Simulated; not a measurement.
## Zn_Si in SiO2 (P3_121), charge +1

Aim: the structure, spin and electronic states of Zn_Si in SiO2 (P3_121) with charge +1. The model is a cell of 72 host atoms with 1 Si taken out and 1 Zn put in.

Method: plane-wave PAW DFT, r2SCAN; relaxation and single points of a defect supercell at fixed charge in a uniform background.

### Step 1. The starting structure

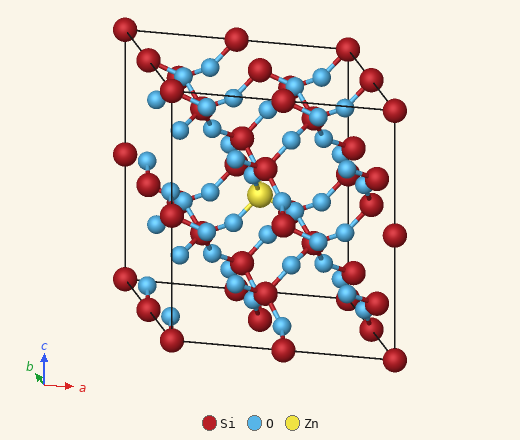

The cell as given, slightly off an axis (silicon red, oxygen blue, zinc yellow). Bonds to atoms that aren't drawn are left out. Some periodic images of atoms are drawn too.

The cell holds 72 atoms: 23 Si, 48 O and 1 Zn. Cell: a = 9.842 Å, b = 9.842 Å, c = 10.833 Å, α = 90.0°, β = 90.0°, γ = 120.0°. It derives from SiO2 (space group P3_121). Nearest the centre at fractional (0.266, 0.266, 0.500): Zn10 at 0.00 Å, O9 at 1.61 Å, O14 at 1.61 Å, O16 at 1.62 Å, O4 at 1.62 Å, Si30 at 3.06 Å, Si38 at 3.06 Å, Si12 at 3.06 Å. The cell carries charge +1.

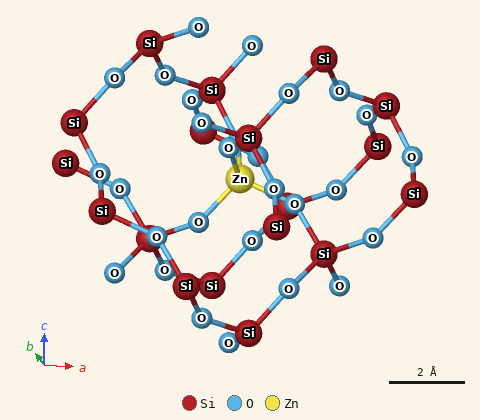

The atoms within 5 Å of the centre.

Coordinates:

```xyz
72
Lattice="9.8422 0.0000 0.0000 -4.9211 8.5236 0.0000 0.0000 0.0000 10.8331" Properties=species:S:1:pos:R:3 pbc="T T T"
Si    1.3066    2.2631    0.0000
Si   -1.1539    1.9987    3.6110
Si    2.3079    0.0000    1.8055
O     0.3072    1.7610    4.2497
O     0.7818    3.6474    0.6387
O    -1.0891    3.1152    2.4442
O     1.3715    1.1466    1.1668
O     3.2424    0.6144    2.9723
O     2.7678    2.5008    4.7778
Zn    1.3066    2.2631    5.4165
Si   -1.1539    1.9987    9.0276
Si    2.3079    0.0000    7.2220
O     0.3072    1.7610    9.6663
O     0.7818    3.6474    6.0552
O    -1.0891    3.1152    7.8608
O     1.3715    1.1466    6.5833
O     3.2424    0.6144    8.3889
O     2.7678    2.5008   10.1944
Si   -1.1539    6.5249    0.0000
Si   -3.6145    6.2605    3.6110
Si   -0.1527    4.2618    1.8055
O    -2.1533    6.0228    4.2497
O    -1.6787    7.9092    0.6387
O    -3.5496    7.3770    2.4442
O    -1.0891    5.4084    1.1668
O     0.7818    4.8762    2.9723
O     0.3072    6.7626    4.7778
Si   -1.1539    6.5249    5.4165
Si   -3.6145    6.2605    9.0276
Si   -0.1527    4.2618    7.2220
O    -2.1533    6.0228    9.6663
O    -1.6787    7.9092    6.0552
O    -3.5496    7.3770    7.8608
O    -1.0891    5.4084    6.5833
O     0.7818    4.8762    8.3889
O     0.3072    6.7626   10.1944
Si    6.2277    2.2631    0.0000
Si    3.7672    1.9987    3.6110
Si    7.2290    0.0000    1.8055
O     5.2283    1.7610    4.2497
O     5.7029    3.6474    0.6387
O     3.8320    3.1152    2.4442
O     6.2926    1.1466    1.1668
O     8.1635    0.6144    2.9723
O     7.6889    2.5008    4.7778
Si    6.2277    2.2631    5.4165
Si    3.7672    1.9987    9.0276
Si    7.2290    0.0000    7.2220
O     5.2283    1.7610    9.6663
O     5.7029    3.6474    6.0552
O     3.8320    3.1152    7.8608
O     6.2926    1.1466    6.5833
O     8.1635    0.6144    8.3889
O     7.6889    2.5008   10.1944
Si    3.7672    6.5249    0.0000
Si    1.3066    6.2605    3.6110
Si    4.7684    4.2618    1.8055
O     2.7678    6.0228    4.2497
O     3.2424    7.9092    0.6387
O     1.3715    7.3770    2.4442
O     3.8320    5.4084    1.1668
O     5.7029    4.8762    2.9723
O     5.2283    6.7626    4.7778
Si    3.7672    6.5249    5.4165
Si    1.3066    6.2605    9.0276
Si    4.7684    4.2618    7.2220
O     2.7678    6.0228    9.6663
O     3.2424    7.9092    6.0552
O     1.3715    7.3770    7.8608
O     3.8320    5.4084    6.5833
O     5.7029    4.8762    8.3889
O     5.2283    6.7626   10.1944
```

The host's dielectric constants go in as inputs: (2.49, 2.49, 2.52) for the electrons alone, (4.64, 4.64, 4.86) with the ions, computed on the host (DFPT, PBEsol, on the r2SCAN cell), and a cell off the functional's own equilibrium shifts the ionic part.

The cell's shortest repeat is 9.8 Å.

The run is spin-polarised, with the moment locked to 1 μB.

### Step 2. Geometry, r2SCAN

Each atom starts 0.05 Å or so off its site in a random direction: a symmetric start keeps its symmetry, and would miss off-centre moves and Jahn–Teller distortions. Forces are taken at one point at (¼, ¼, ¼). The cell holds 1 electron fewer than the neutral one, with a uniform background that keeps it neutral on the whole. The electron count is odd, so at least one spin is unpaired; this run locks the moment at 1 μB.

qp1_M1.relax/input.yaml reads:

```yaml
crystal:
  lattice:
    - [4.92110207, 0.0, 0.0]
    - [-2.46055103, 4.2617994, 0.0]
    - [0.0, 0.0, 5.41653476]
  atoms:
    - { symbol: Si, position: [0.53102872, 0.53102872, 0.0] }
    - { symbol: Si, position: [0.0, 0.46897128, 0.66666667] }
    - { symbol: Si, position: [0.46897128, 0.0, 0.33333333] }
    - { symbol: O, position: [0.26903805, 0.413213, 0.78458424] }
    - { symbol: O, position: [0.586787, 0.85582505, 0.11791757] }
    - { symbol: O, position: [0.14417495, 0.73096195, 0.4512509] }
    - { symbol: O, position: [0.413213, 0.26903805, 0.21541576] }
    - { symbol: O, position: [0.73096195, 0.14417495, 0.5487491] }
    - { symbol: O, position: [0.85582505, 0.586787, 0.88208243] }
  supercell: [2, 2, 2]
  defects: [{ substitution: { at: 9, symbol: Zn } }]
total_charge: 1
basis:
  ecutwfc: 500
  xc_grid: 2
hamiltonian:
  xc: r2scan
  pseudopotentials: { kind: paw, paw: { folder: soft_1 } }
kpoints:
  mp_grid: { grid: [1, 1, 1], shift: [0.25, 0.25, 0.25] }
magnetization:
  spin_polarized: true
  initial_magnetization: 1
  spin_locking: { lock_magnetization: hard }
scf:
  occupations: { method: fixed }
  max_iter: 100
output:
  forces: true
  charged_corrections: { epsilon: [2.49, 2.49, 2.52], static_epsilon: [4.64, 4.64, 4.86] }
relax:
  f_tol: 0.02
  max_steps: 80
  random_displacement: { amplitude: 0.05, seed: 6931 }
checkpoint:
  write: "../qp1_M1.relax.run"
  compress: false
  write_wavefunctions: true
  write_every: 100000
```

On the command line:

```sh
> dft run input.yaml --threads 4 --pin off --max-ram 15073MiB --backend cpu --events-out ev --progress --plain --runs-dir out
```

Numbers of over 12 decimals in the logs are rounded to 6 here.

The log of the run:

```text
[... repeated set-up lines and file paths are left out, and long positions are rounded to six places ...]
Warning: This run holds its total moment fixed (magnetization.spin_locking.lock_magnetization: hard) and mixes its density by anderson or broyden (scf.mixing.algorithm, typed or taken by auto). [...]
Engine: dft, x86_64-unknown-linux-gnu
Pseudopotentials: kind: paw
Pseudopotential: Si, paw, valence charge 4, recommended cutoff 500 eV (meta_gga), soft_1/Si.paw
Pseudopotential: O, paw, valence charge 6, recommended cutoff 500 eV (meta_gga), soft_1/O.paw
Pseudopotential: Zn, paw, valence charge 12, recommended cutoff 500 eV (meta_gga), soft_1/Zn.paw
Functional definition: r2SCAN
  parameter k0 = 0.174
  parameter k1 = 0.065
  parameter a1 = 4.9479
  exchange = r2scan_x(k0 = k0, k1 = k1, a1 = a1)
  correlation = r2scan_c
Crystal: 72 atoms, lattice volume = 908.797 Å³
Basis set: ecut = 500 eV, 23025 PW (Γ), exchange–correlation on 144×144×160 points (8 copies of the dense FFT grid, shifted against one another)
Bands: 268, of which v1, the nominal top of the filled ones, is band 196 counted from 1 (195 counted from 0)
Symmetry: 1 space group operations
k-points: 1
Non-local potential: Si, projectors of the file, l = 0: 2, l = 1: 2, l = 2: 1
Non-local potential: O, projectors of the file, l = 0: 2, l = 1: 2, l = 2: 1
Non-local potential: Zn, projectors of the file, l = 0: 2, l = 1: 2, l = 2: 3, l = 3: 1
PAW form: soft (Blöchl's): semilocal exchange-correlation on the pseudo side does not see the compensation charge
PAW frozen core: Si, regenerated for the run's functional (the file was generated under x = pbe(κ = 0.804, μ = 0.219515), c = pbe(β = 0.066725))
PAW frozen core: O, regenerated for the run's functional (the file was generated under x = pbe(κ = 0.804, μ = 0.219515), c = pbe(β = 0.066725))
PAW frozen core: Zn, regenerated for the run's functional (the file was generated under x = pbe(κ = 0.804, μ = 0.219515), c = pbe(β = 0.066725))
PAW one-centre angular grid: Si, 302 points (default); XC on 160 Gauss nodes
PAW one-centre angular grid: O, 302 points (default); XC on 160 Gauss nodes
PAW one-centre angular grid: Zn, 590 points (default); XC on 160 Gauss nodes
Initial density: superposition of atomic densities (chi_scale 0.1, normalization cell, long waves kept (reshape's long-wave potential 0.41 eV rms))
Starting moments: Σ|m| = 1 μB on 72 of 72 sites
Initial wavefunctions: pseudopotential atomic-orbital guess
Functional: x = r2scan, c = r2scan; τ floored in thin density (d = 2e-4 eV/Å³)
SCF iter   1: F=—  HF=-45429.170518 eV  |F-HF|=—  |Δ(HF+E_count)|=         —  Δρ=6.87e-2 (↑6.87e-2 ↓6.85e-2)  dr2=1.76e2  dr2_τ=4.00e0  dr2_m=8.25e-2  M=1.000 μB ∫|m|=1.021 μB  β_m=1.20  ethr=3.10e-3  ⟨swp⟩=5.0  Hψ=1944  notcnv=0  defer=140
preconditioner: auto → Resta (q_TF=auto, 2.371 Å⁻¹)  ε∞=2.6  [insulator: Δε(μ)=0.049 eV  Ē_g=19.149 eV  n_scr=212 (ndim 8)  ℏωp=24.4 eV  f_vac=0.006  ε∞_Penn≈2.6]
spin=Collinear: Resta preconditioning applied to the charge; magnetization (m = ρ↑ − ρ↓) channel mixes plain (no charge-response kernel on spin).
SCF iter   2: F=—  HF=-45398.122723 eV  |F-HF|=—  |Δ(HF+E_count)|=    3.10e1  Δρ=3.80e-2 (↑3.40e-2 ↓3.80e-2)  dr2=4.39e1  dr2_τ=6.18e-1  dr2_m=4.48e-1  M=1.000 μB ∫|m|=1.257 μB  β_m=1.20  ethr=3.10e-3  ⟨swp⟩=5.0  Hψ=956  notcnv=0  defer=141  κ⁻¹=1.0e0(r=1)
SCF iter   3: F=—  HF=-45393.996720 eV  |F-HF|=—  |Δ(HF+E_count)|=    4.13e0  Δρ=2.17e-2 (↑2.03e-2 ↓2.17e-2)  dr2=1.28e1  dr2_τ=2.14e-1  dr2_m=1.13e-1  M=1.000 μB ∫|m|=1.488 μB  β_m=1.20  ethr=3.10e-3  ⟨swp⟩=2.5  Hψ=880  notcnv=0  defer=141  κ⁻¹=2.1e-1(r=2)
SCF iter   4: F=—  HF=-45394.447562 eV  |F-HF|=—  |Δ(HF+E_count)|=   4.51e-1  Δρ=1.63e-2 (↑1.53e-2 ↓1.63e-2)  dr2=6.71e0  dr2_τ=1.38e-1  dr2_m=9.51e-2  M=1.000 μB ∫|m|=1.358 μB  β_m=1.20  ethr=3.10e-3  ⟨swp⟩=2.5  Hψ=866  notcnv=0  defer=141  κ⁻¹=9.4e-2(r=3)
SCF iter   5: F=—  HF=-45394.726494 eV  |F-HF|=—  |Δ(HF+E_count)|=   2.79e-1  Δρ=1.30e-2 (↑1.30e-2 ↓1.17e-2)  dr2=3.14e0  dr2_τ=6.15e-2  dr2_m=2.19e-1  M=1.000 μB ∫|m|=2.361 μB  β_m=1.20  ethr=1.72e-3  ⟨swp⟩=2.0  Hψ=406  notcnv=0  defer=141  κ⁻¹=1.7e-2(r=4)
SCF iter   6: F=—  HF=-45394.727466 eV  |F-HF|=—  |Δ(HF+E_count)|=   9.72e-4  Δρ=9.11e-3 (↑9.11e-3 ↓7.89e-3)  dr2=1.30e0  dr2_τ=2.56e-2  dr2_m=7.47e-2  M=1.000 μB ∫|m|=1.707 μB  β_m=1.20  ethr=8.03e-4  ⟨swp⟩=2.0  Hψ=406  notcnv=0  defer=141  κ⁻¹=6.8e-3(r=5)
SCF iter   7: F=—  HF=-45395.002037 eV  |F-HF|=—  |Δ(HF+E_count)|=   2.75e-1  Δρ=7.84e-3 (↑7.84e-3 ↓4.20e-3)  dr2=9.76e-1  dr2_τ=1.33e-2  dr2_m=1.05e-1  M=1.000 μB ∫|m|=2.434 μB  β_m=1.20  ethr=3.33e-4  ⟨swp⟩=2.0  Hψ=837  notcnv=0  defer=141  κ⁻¹=4.8e-3(r=6)
SCF iter   8: F=—  HF=-45395.091543 eV  |F-HF|=—  |Δ(HF+E_count)|=   8.95e-2  Δρ=7.11e-3 (↑7.11e-3 ↓2.05e-3)  dr2=8.79e-1  dr2_τ=1.08e-2  dr2_m=9.33e-2  M=1.000 μB ∫|m|=1.909 μB  β_m=1.20  ethr=2.50e-4  ⟨swp⟩=2.5  Hψ=409  notcnv=0  defer=141  κ⁻¹=2.0e-3(r=7)
SCF iter   9: F=—  HF=-45395.108872 eV  |F-HF|=—  |Δ(HF+E_count)|=   1.73e-2  Δρ=5.40e-3 (↑5.40e-3 ↓1.41e-3)  dr2=5.47e-1  dr2_τ=5.54e-3  dr2_m=4.59e-2  M=1.000 μB ∫|m|=2.046 μB  β_m=1.20  ethr=2.25e-4  ⟨swp⟩=2.0  Hψ=555  notcnv=0  defer=141  κ⁻¹=1.7e-4(r=8)
SCF iter  10: F=—  HF=-45395.102704 eV  |F-HF|=—  |Δ(HF+E_count)|=   6.17e-3  Δρ=3.54e-3 (↑3.54e-3 ↓1.25e-3)  dr2=2.40e-1  dr2_τ=2.19e-3  dr2_m=1.89e-2  M=1.000 μB ∫|m|=2.124 μB  β_m=1.20  ethr=1.40e-4  ⟨swp⟩=2.0  Hψ=405  notcnv=0  defer=140  κ⁻¹=1.8e-4(r=8)
SCF iter  11: F=—  HF=-45395.121132 eV  |F-HF|=—  |Δ(HF+E_count)|=   1.84e-2  Δρ=3.04e-3 (↑3.04e-3 ↓8.17e-4)  dr2=1.57e-1  dr2_τ=2.00e-3  dr2_m=1.91e-2  M=1.000 μB ∫|m|=2.391 μB  β_m=1.20  ethr=6.14e-5  ⟨swp⟩=2.0  Hψ=502  notcnv=0  defer=141  κ⁻¹=1.3e-4(r=8)
SCF iter  12: F=—  HF=-45395.121573 eV  |F-HF|=—  |Δ(HF+E_count)|=   4.41e-4  Δρ=1.31e-3 (↑1.31e-3 ↓7.50e-4)  dr2=3.00e-2  dr2_τ=3.08e-4  dr2_m=2.50e-3  M=1.000 μB ∫|m|=2.223 μB  β_m=1.20  ethr=4.00e-5  ⟨swp⟩=1.0  Hψ=402  notcnv=0  defer=140  κ⁻¹=1.8e-4(r=8)
SCF iter  13: F=—  HF=-45395.133853 eV  |F-HF|=—  |Δ(HF+E_count)|=   1.23e-2  Δρ=1.82e-3 (↑1.82e-3 ↓4.26e-4)  dr2=5.25e-2  dr2_τ=6.20e-4  dr2_m=6.37e-3  M=1.000 μB ∫|m|=2.226 μB  β_m=1.20  ethr=7.67e-6  ⟨swp⟩=3.0  Hψ=602  notcnv=0  defer=141  κ⁻¹=1.7e-4(r=8)
SCF iter  14: F=—  HF=-45395.139614 eV  |F-HF|=—  |Δ(HF+E_count)|=   5.76e-3  Δρ=1.62e-3 (↑1.62e-3 ↓2.83e-4)  dr2=4.24e-2  dr2_τ=4.75e-4  dr2_m=5.32e-3  M=1.000 μB ∫|m|=2.250 μB  β_m=1.20  ethr=7.67e-6  ⟨swp⟩=2.5  Hψ=750  notcnv=0  defer=141  κ⁻¹=8.7e-5(r=8)
[...]
SCF iter   7: F=—  HF=-45401.677729 eV  |F-HF|=—  |Δ(HF+E_count)|=   8.11e-6  Δρ=4.36e-5 (↑3.35e-5 ↓4.36e-5)  dr2=2.76e-5  dr2_τ=6.67e-7  dr2_m=1.79e-6  M=1.000 μB ∫|m|=3.226 μB  β_m=1.20  ethr=4.49e-8  ⟨swp⟩=2.0  Hψ=437  notcnv=0  defer=130  κ⁻¹=1.8e-4(r=6)
SCF iter   8: F=—  HF=-45401.678471 eV  |F-HF|=—  |Δ(HF+E_count)|=   7.41e-4  Δρ=2.56e-5 (↑2.19e-5 ↓2.56e-5)  dr2=1.08e-5  dr2_τ=1.54e-7  dr2_m=1.18e-7  M=1.000 μB ∫|m|=3.226 μB  β_m=1.20  ethr=7.07e-9  ⟨swp⟩=2.0  Hψ=508  notcnv=0  defer=130  κ⁻¹=4.5e-5(r=7)
SCF iter   9: F=—  HF=-45401.678474 eV  |F-HF|=—  |Δ(HF+E_count)|=   3.66e-6  Δρ=1.54e-5 (↑1.08e-5 ↓1.54e-5)  dr2=3.13e-6  dr2_τ=6.83e-8  dr2_m=2.25e-7  M=1.000 μB ∫|m|=3.226 μB  β_m=1.20  ethr=2.76e-9  ⟨swp⟩=2.0  Hψ=746  notcnv=0  defer=130  κ⁻¹=1.5e-5(r=8)
SCF iter  10: F=—  HF=-45401.678475 eV  |F-HF|=—  |Δ(HF+E_count)|=   1.26e-6  Δρ=1.32e-5 (↑6.36e-6 ↓1.32e-5)  dr2=2.47e-6  dr2_τ=2.81e-8  dr2_m=1.86e-7  M=1.000 μB ∫|m|=3.226 μB  β_m=1.20  ethr=8.00e-10  ⟨swp⟩=2.0  Hψ=728  notcnv=0  defer=130  κ⁻¹=5.1e-6(r=8)
SCF iter  11: F=—  HF=-45401.678476 eV  |F-HF|=—  |Δ(HF+E_count)|=   4.11e-7  Δρ=7.24e-6 (↑4.54e-6 ↓7.24e-6)  dr2=5.69e-7  dr2_τ=5.08e-9  dr2_m=3.05e-8  M=1.000 μB ∫|m|=3.226 μB  β_m=1.20  ethr=6.30e-10  ⟨swp⟩=2.0  Hψ=685  notcnv=0  defer=130  κ⁻¹=2.3e-6(r=8)
SCF iter  12: F=—  HF=-45401.678476 eV  |F-HF|=—  |Δ(HF+E_count)|=   2.64e-7  Δρ=4.27e-6 (↑3.05e-6 ↓4.27e-6)  dr2=2.01e-7  dr2_τ=1.47e-9  dr2_m=5.18e-9  M=1.000 μB ∫|m|=3.226 μB  β_m=1.20  ethr=1.46e-10  ⟨swp⟩=2.0  Hψ=746  notcnv=0  defer=130  κ⁻¹=8.5e-7(r=8)
SCF iter  13: F=-45401.678476 eV  HF=-45401.678476 eV  |F-HF|=1.39e-8  |Δ(HF+E_count)|=   1.33e-7  Δρ=2.19e-6 (↑1.71e-6 ↓2.19e-6)  dr2=6.34e-8  dr2_τ=5.07e-10  dr2_m=1.39e-9  M=1.000 μB ∫|m|=3.226 μB  ethr=2.56e-11  ⟨swp⟩=4.0  Hψ=1583  notcnv=0
SCF 12 converged in 13 iterations: F = -45401.678476 eV  dr2 = 6.34e-8
relax step  12: F+E_penalty+E_count = -45401.67847629 eV  Δ(F+E_penalty+E_count) = -8.293e-4 eV  max|allowed force component| = 1.247e-2 eV/Å  Δτ_max = 0.0114 Å  (13 SCF iters, accepted)
NSCF: frozen V_eff on 1 k-points
the band table was solved once a step of the walk had ended and its energy, with any forces and stress, was formed, with the checks that follow a solve (2868 applications of the Hamiltonian). They found nothing against the state; [...]
iter 1 solved again at ethr=1.62e-11 eV; its pass at ethr=3.10e-3 eV (dr2=6.34e-8 eV) is discarded
SCF iter   1: F=—  HF=-45401.678476 eV  |F-HF|=—  |Δ(HF+E_count)|=         —  Δρ=2.19e-6 (↑1.71e-6 ↓2.19e-6)  dr2=6.34e-8  dr2_τ=5.08e-10  dr2_m=1.39e-9  M=1.000 μB ∫|m|=3.226 μB  β_m=1.20  ethr=1.62e-11  ⟨swp⟩=1.0  Hψ=1494  notcnv=0
SCF iter   2: F=-45401.678476 eV  HF=-45401.678476 eV  |F-HF|=1.23e-8  |Δ(HF+E_count)|=   1.07e-8  Δρ=1.83e-6 (↑1.33e-6 ↓1.83e-6)  dr2=4.11e-8  dr2_τ=2.46e-10  dr2_m=6.59e-10  M=1.000 μB ∫|m|=3.226 μB  ethr=1.62e-11  ⟨swp⟩=3.0  Hψ=1093  notcnv=0
SCF 13 converged in 2 iterations: F = -45401.678476 eV  dr2 = 4.11e-8
NSCF: frozen V_eff on 1 k-points
the band table was solved once a step of the walk had ended and its energy, with any forces and stress, was formed, with the checks that follow a solve (1880 applications of the Hamiltonian). They found nothing against the state; [...]
SCF converged after 2 iterations
Stability not checked: this state was not tested for a lower state beside it, because the mixer in use, unlike msr1, does not test its closes by its own steps (another_mixer; see scf.mixing.algorithm and scf.lower_state_search)
Magnetization: 1.0000 μB (196.0000 up, 195.0000 down)
Absolute magnetization: 3.2380 μB (∫|ρ↑−ρ↓|, with the PAW one-centre terms)
Spin contamination: 1.0071 ħ² per cell (⟨S²⟩ above its minimum at these occupations)
Per-site moments (μB) at R_I (Å): [(-0.000131629, 0.666161), (-0.00246732, 0.661202), (-0.00011125, 0.663752), [... 69 left out ...]
Free energy (F): -45401.678476 eV
Harris-Foulkes:  -45401.678476 eV  (|F-HF|=1.23e-8)
Internal energy: -45401.678476 eV  (E = F + TS)
E sigma→0 (E₀):  -45401.678476 eV
Fermi energy:    2.263779 (↑ 2.031033, ↓ 2.263779) eV
--- Per-component energies (eV) ---
  E_band       = -1942.752985
  E_kinetic    = 9466.491284
  E_local      = -25566.801409  (includes V_loc(G=0)·N_el)
  E_nonlocal   = 3797.918383
  E_hartree    = 9432.763341
  E_xc         = -4722.298979
  E_vxc        = -6199.444113  (∫ρ·V_xc dr)
  E_paw        = -21795.053169  (= ΣΔE_a)
  E_vpaw       = -2694.591944  (= ΣTr[D̂ρ^β])
  E_aug_tail   = 0.013602  (compensation charges beyond the density's cutoff)
  E_vtau       = 388.134214  (kinetic-family band-sum trace: ∫τ·v_τ [+ j·A + Jᵃ·Aᵃ] dr)
  E_ewald      = -16011.237776
  E_core_change = -3.473752  (= ΣΔE_core)
  E_smearing   = -0.000000  (= −TS)
  E_closure    = 0.000000  (closes the sum)
  E_deformation_potential = 11.832405  (in the stress; not in F)
  Σ components = -45401.678476   (vs F -45401.678476, Δ=0.00e0)
--- Forces (eV/Å), atoms counted from 1 ---
  atom   1  Si    -0.00096117    -0.00376384     0.00227841
  atom   2  Si     0.00109683     0.00423594     0.00777384
  [... 1 atom left out ...]
  atom   4  O      0.00740225    -0.00587314     0.00572466
  [... 4 atoms left out ...]
  atom   9  O      0.00524318    -0.00115928     0.00272236
  atom  10  Zn    -0.00810412    -0.00669213    -0.00027547
  [... 1 atom left out ...]
  atom  12  Si     0.01039869     0.00411208    -0.00324452
  [... 1 atom left out ...]
  atom  14  O      0.00041225    -0.00381936     0.00170805
  [... 1 atom left out ...]
  atom  16  O      0.00063268     0.01217856    -0.01001950
  [... 13 atoms left out ...]
  atom  30  Si    -0.00176824    -0.00072565     0.00251761
  [... 1 atom left out ...]
  atom  32  O     -0.00353809    -0.00354819     0.00245310
  [... 5 atoms left out ...]
  atom  38  Si     0.00415841    -0.01086697     0.00673863
  [... 34 atoms left out ...]
  max |Σ_I F_I| component: 1.92e-3 eV/Å
--- Charged-cell corrections in eV (Makov–Payne, q = +1.000 e, ε = [4.640, 4.640, 4.860]) ---
  F (periodic)     = -45401.678476  (uncorrected; the corrections below are reported, never added to it)
  E_corr1          = +0.447975  (monopole, q²α_M/2ε̄L, of the cell on which ε is isotropic)
  F Makov-Payne    = -45401.230502  (F + E_corr1; no measured alignment; for a localised charge, not one spread in a band: unchecked)
  no potential alignment in this run, which stands beside a crystal: run the host's input off dft write-host-input, and read the two finished runs by dft place-levels (neither reads a slab, a wire or a sheet, whose cell leaves a vacuum)
--- Band table (eV) ---
  k-point 0 ↑: bands = ["-18.2997", "-18.1283", "-17.9791", "-17.9492", [... 260 left out ...] "14.8586", "14.9313", "14.9803", "15.0066"]
  k-point 0 ↓: bands = ["-18.3256", "-18.1205", "-17.9745", "-17.9266", [... 260 left out ...] "14.8624", "14.9634", "14.9835", "15.0146"]
--- Relaxed structure (12 steps of the walk, 9 accepted, 0 SCFs on fresh bases) ---
  F+E_penalty+E_count = -45401.67847629 eV   max|allowed force component| = 1.247e-2 eV/Å
  atoms:
    - { symbol: Si, position: [0.272475, 0.272617, -0.000202] }
    - { symbol: Si, position: [-0.005533, 0.226106, 0.327270] }
    [... 1 atom left out ...]
    - { symbol: O, position: [0.134676, 0.194459, 0.370135] }
    [... 4 atoms left out ...]
    - { symbol: O, position: [0.474096, 0.317405, 0.435453] }
    - { symbol: Zn, position: [0.276153, 0.276927, 0.500099] }
    [... 1 atom left out ...]
    - { symbol: Si, position: [0.226058, -0.003592, 0.672486] }
    [... 1 atom left out ...]
    - { symbol: O, position: [0.317632, 0.476591, 0.563923] }
    [... 1 atom left out ...]
    - { symbol: O, position: [0.193681, 0.135906, 0.629962] }
    [... 13 atoms left out ...]
    - { symbol: Si, position: [0.227295, 0.517474, 0.675553] }
    [... 1 atom left out ...]
    - { symbol: O, position: [0.290224, 0.939490, 0.556780] }
    [... 5 atoms left out ...]
    - { symbol: Si, position: [0.515877, 0.227621, 0.324325] }
    [... 34 atoms left out ...]
```

Wall time 12 min (4 threads of Intel Xeon Platinum 8259CL at 2.50GHz (Skylake/Cascade Lake), shared host); peak memory 3.8 GiB; 45 min of CPU time.

(Part 1 of 2 ends here.)

[Logs are printed without paths, hosts, clocks, repeated set-up lines and the standing remarks that a program may print on its own settings, such as how far it seeks lower states.]

[Hosts, paths, dates, database ids (printed as entryN), source tags and the programs' standing remarks are cut or masked in the printed files.]

[A defect's name tells the site on which it was built; relaxed atoms can leave that site.]

[For some hosts the program warned that the k-mesh of the response run may be too coarse for force constants and the static dielectric constant; such warnings are not shown here.]
